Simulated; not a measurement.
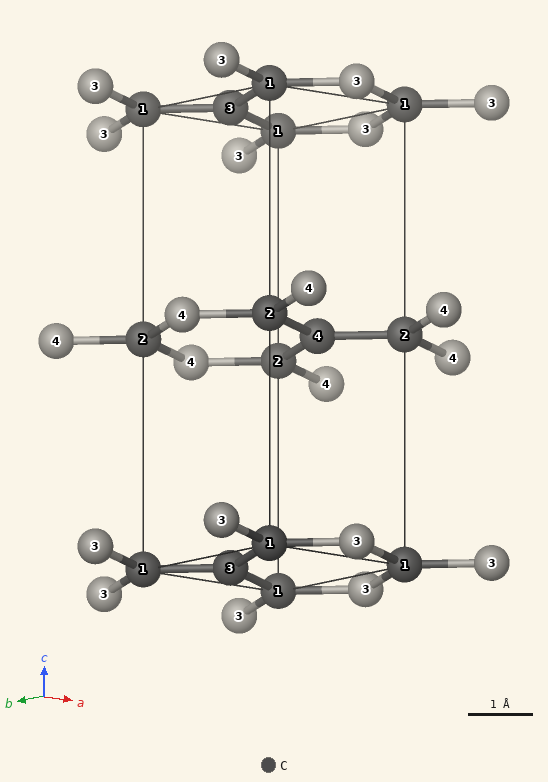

Figure 1. The structure as given in the input (ball-and-stick view of the cell of the calculation, seen at an oblique angle; neighbours outside the cell are drawn fainter; atoms are numbered from 1 in the order of the input). An atom can appear more than once, as a periodic image.

**Run report: C, single-point calculation**

- system: C (P6₃/mmc, 4 atoms in the cell)
- method: DFT PBEsol+D3(BJ), scalar-relativistic, plane waves, PAW, PAW set soft_1, no spin polarisation

The structure derives from an entry of the Crystallography Open Database. Figures and captions count atoms from 1; the log counts them from 0 in places.

## What the program printed
```
Warning: [file] the record states the generating functional pbe (its physics header spells it `PBE`), which answers neither for hamiltonian.xc's functional nor for the pbesol family's — results may be inconsistent (PPs are generated against a specific XC)
Engine: dft, aarch64-unknown-linux-gnu
Pseudopotentials: kind: paw
Pseudopotential: C, paw, valence charge 4, recommended cutoff 420 eV (normal), [file]
Functional definition: PBEsol
  exchange = pbesol_x
  correlation = pbesol_c
Crystal: 4 atoms, lattice volume = 37.184 Å³
Basis set: ecut = 520 eV, 1019 PW (Γ), exchange–correlation on 36×36×120 points (8 copies of the dense FFT grid, shifted against one another)
Bands: 12, of which v1, the nominal top of the filled ones, is band 8 counted from 1 (7 counted from 0)
Symmetry: 24 space group operations
Space group: P63/mmc (ITA 194), of the structure as read, at distance tolerance 3.3e-5 Å
k-points: 240 of 3528
Non-local potential: C, projectors of the file, l = 0: 2, l = 1: 2, l = 2: 1
PAW form: soft (Blöchl's): semilocal exchange-correlation on the pseudo side does not see the compensation charge
PAW frozen core: C, regenerated for the run's functional, and the local potential with it (the file was generated under x = pbe(κ = 0.804, μ = 0.2195149727645171), c = pbe(β = 0.06672455060314922))
PAW one-centre angular grid: C, 110 points (default); XC on 64 Gauss nodes
Initial density: superposition of atomic densities (chi_scale 0.1, normalization cell)
Initial wavefunctions: pseudopotential atomic-orbital guess
Functional: x = pbesol(κ = 0.804, μ = 0.12345679012345678), c = pbesol(β = 0.046)
SCF iter   1: F=—  HF=-989.829027 eV  |F-HF|=—  |Δ(HF+E_count)|=         —  Δρ=1.43e-1  dr2=6.78e0  ethr=3.10e-3  ⟨swp⟩=5.4  Hψ=16901  notcnv=0
preconditioner: auto → none  [metal: Δε(μ)=0.001 eV  Ē_g=17.496 eV  σ=0.150 eV  W_gap=0.00  n_scr=4 (ndim 8)  ℏωp=24.4 eV  f_vac=0.000  D(μ)=0.10/eV (n_scr^D=0)  sad-step TF]
SCF iter   2: F=—  HF=-988.131707 eV  |F-HF|=—  |Δ(HF+E_count)|=    1.70e0  Δρ=8.28e-2  dr2=2.90e0  ethr=3.10e-3  ⟨swp⟩=2.5  Hψ=7585  notcnv=0
SCF iter   3: F=—  HF=-986.771754 eV  |F-HF|=—  |Δ(HF+E_count)|=    1.36e0  Δρ=9.05e-3  dr2=1.62e-2  ethr=3.10e-3  ⟨swp⟩=3.7  Hψ=8957  notcnv=0
SCF iter   4: F=—  HF=-986.782601 eV  |F-HF|=—  |Δ(HF+E_count)|=   1.08e-2  Δρ=1.00e-3  dr2=3.55e-4  ethr=1.01e-4  ⟨swp⟩=2.2  Hψ=6039  notcnv=0
SCF iter   5: F=—  HF=-986.783024 eV  |F-HF|=—  |Δ(HF+E_count)|=   4.23e-4  Δρ=1.52e-4  dr2=6.58e-6  ethr=2.22e-6  ⟨swp⟩=2.4  Hψ=4541  notcnv=0
SCF iter   6: F=—  HF=-986.783040 eV  |F-HF|=—  |Δ(HF+E_count)|=   1.66e-5  Δρ=2.88e-5  dr2=2.11e-7  ethr=4.11e-8  ⟨swp⟩=2.0  Hψ=4710  notcnv=0
SCF iter   7: F=-986.783040 eV  HF=-986.783040 eV  |F-HF|=6.32e-9  |Δ(HF+E_count)|=   2.80e-8  Δρ=6.88e-6  dr2=1.29e-8  ethr=6.25e-10  ⟨swp⟩=11.5  Hψ=24960  notcnv=0
SCF 1 converged in 7 iterations: F = -986.783040 eV  dr2 = 1.29e-8
  greatest PAW one-centre occupation: 0.696 electrons in one spin orbital (limit 2), on the C atom at site 1 (counted from 0), in its partial waves of l = 0
SCF converged after 7 iterations
Free energy (F): -986.783040 eV
Harris-Foulkes:  -986.783040 eV  (|F-HF|=6.32e-9)
Internal energy: -986.782020 eV  (E = F + TS)
E sigma→0 (E₀):  -986.782530 eV
Entropy (-TS):   -0.001020 eV (-0.255 meV/atom)
Fermi energy:    6.411641 eV
--- Per-component energies (eV) ---
  E_band       = -50.387893
  E_kinetic    = 366.709486
  E_local      = -775.471259  (includes V_loc(G=0)·N_el)
  E_nonlocal   = 96.910539
  E_hartree    = 264.705194
  E_xc         = -189.468469
  E_vxc        = -234.375708  (∫ρ·V_xc dr)
  E_paw        = -386.336497  (= ΣΔE_a)
  E_vpaw       = -33.574012  (= ΣTr[D̂ρ^β])
  E_aug_tail   = -0.000000  (compensation charges beyond the density's cutoff)
  E_ewald      = -363.544316
  E_disp       = -0.371101  (pairwise vdW)
  E_core_change = 0.084402  (= ΣΔE_core)
  E_smearing   = -0.001020  (= −TS)
  E_closure    = 0.000000  (closes the sum)
  Σ components = -986.783040   (vs F -986.783040, Δ=0.00e0)
--- Forces (eV/Å), atoms counted from 1 ---
  atom   1  C     -0.00000000    -0.00000000    -0.00000000
  atom   2  C      0.00000000     0.00000000     0.00000000
  atom   3  C      0.00000000     0.00000000     0.00000000
  atom   4  C     -0.00000000    -0.00000000    -0.00000000
  max |Σ_I F_I| component: 1.11e-16 eV/Å
--- Stress (GPa, compression-positive) ---
       47.402965      -0.000000       0.000000
       -0.000000      47.402965       0.000000
        0.000000       0.000000      -2.086096
  P = ⅓ Tr σ = 30.9066 GPa (309.066 kbar)
--- Band table (eV; the first three rows and the last of 240) ---
  k-point 0: bands = ["-14.0491", "-13.9494", "-2.4951", "-1.5558", "3.4820", "3.4820", "3.4855", "3.4855", "9.3250", "13.8285", "15.5001", "15.5001"]
  k-point 1: bands = ["-14.0454", "-13.9532", "-2.4633", "-1.5966", "3.4821", "3.4821", "3.4853", "3.4853", "9.4480", "13.5231", "15.5006", "15.5006"]
  k-point 2: bands = ["-14.0348", "-13.9643", "-2.3715", "-1.7100", "3.4825", "3.4825", "3.4850", "3.4850", "9.8067", "12.8001", "15.5020", "15.5020"]
  k-point 239: bands = ["-6.4479", "-6.4479", "-6.4469", "-6.4469", "-5.0559", "-5.0559", "6.4102", "6.4102", "6.4145", "6.4145", "16.7375", "16.7375"]
```

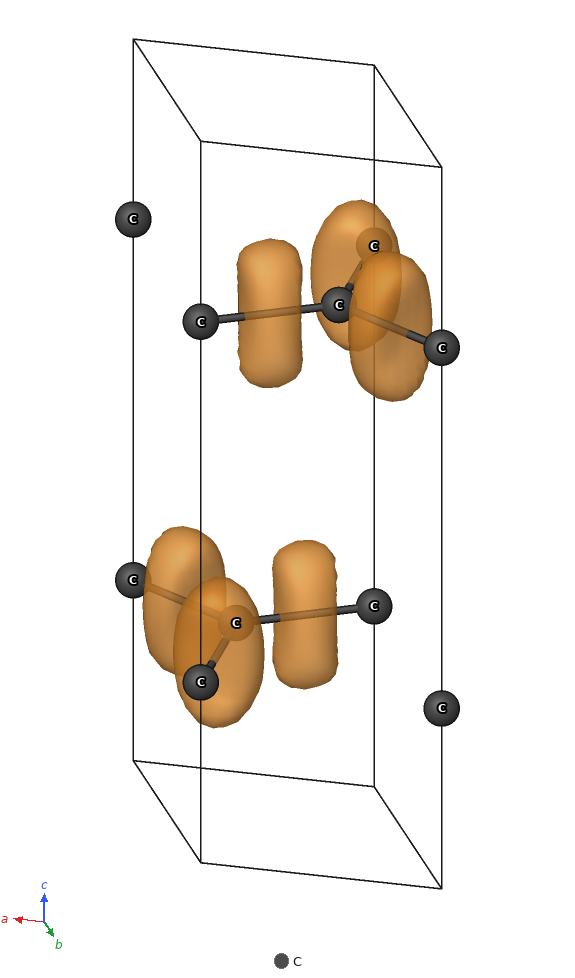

Figure 2. Isosurface of the ELF at 0.75 (orange), seen at an oblique angle. Core shells and regions of very low density are left out. Sticks mark near contacts. The outline is the cell set on symmetry axes. Values along the shortest contacts: In a PAW calculation such maps are meaningful between the atoms, not at the nuclei.

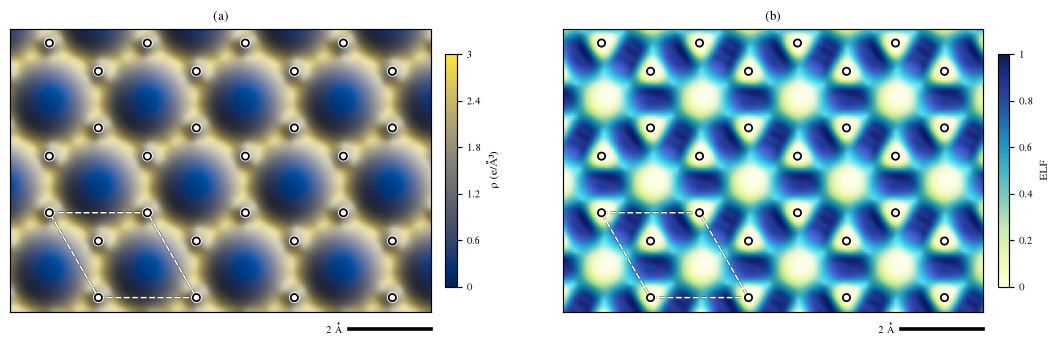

Figure 3. (a) valence electron density; (b) ELF on the (001) plane of the conventional cell. Circles mark the nuclei in the plane (C). Away from the nuclei the density in this plane falls to 0.19 e/Å³ at its lowest.

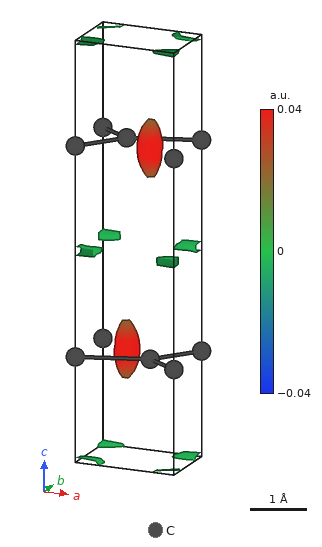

Figure 4. Non-covalent interaction (NCI) plot: the surface where the reduced density gradient is 0.5, for densities under 0.05 a.u., coloured by sign(λ₂)ρ; seen slightly off an axis. The outline is the cell set on symmetry axes. Between C on one side and C on the other: a weak, van der Waals-like contact (green) (×2)

This output came from the following input.

## The input
```yaml
crystal:
  lattice:
    - [2.3734578952, 0.0, 0.0]
    - [-1.1867289476, 2.055474832, 0.0]
    - [0.0, 0.0, 7.6218853387]
  atoms:
    - { symbol: C, position: [0.0, 0.0, 0.0025] }
    - { symbol: C, position: [0.0, 0.0, 0.5025] }
    - { symbol: C, position: [0.3333333333, 0.6666666667, 0.0025] }
    - { symbol: C, position: [0.6666666667, 0.3333333333, 0.5025] }
basis:
  ecutwfc: 520.0
kpoints:
  mp_grid: { grid: [21, 21, 8] }
hamiltonian:
  xc: pbesol
  pseudopotentials: { kind: paw, paw: { folder: soft_1 } }
  dispersion: d3bj
scf:
  occupations: { method: gaussian, width: 0.15 }
output:
  forces: true
  stress: true
  eigenvalues: true
  write_density: true
  write_potential: true
  elf: true
  volumetric_format: npy
```

Launched with:
```bash
dft run input.yaml --threads 2 --pin off --max-ram 4096MiB --backend cpu --events-out ev --progress --plain --runs-dir out
```

## Key numbers

- outcome: converged
- space group (tolerance 0.01 Å): P6₃/mmc (194)
- electrons treated: 16
- free energy: −986.7830 eV
- Fermi energy: 6.412 eV
- gap on the k-point mesh: none (metallic)
- pressure: 30.91 GPa
- largest force (length of the vector): under 0.001 eV/Å
- hardware: 2 threads of Arm Neoverse N1, 98 GiB of memory available, shared host
- wall time: 11 s (CPU time 20 s)
- peak memory: 0.39 GiB

Warnings of the run: the PAW datasets were made with another functional.
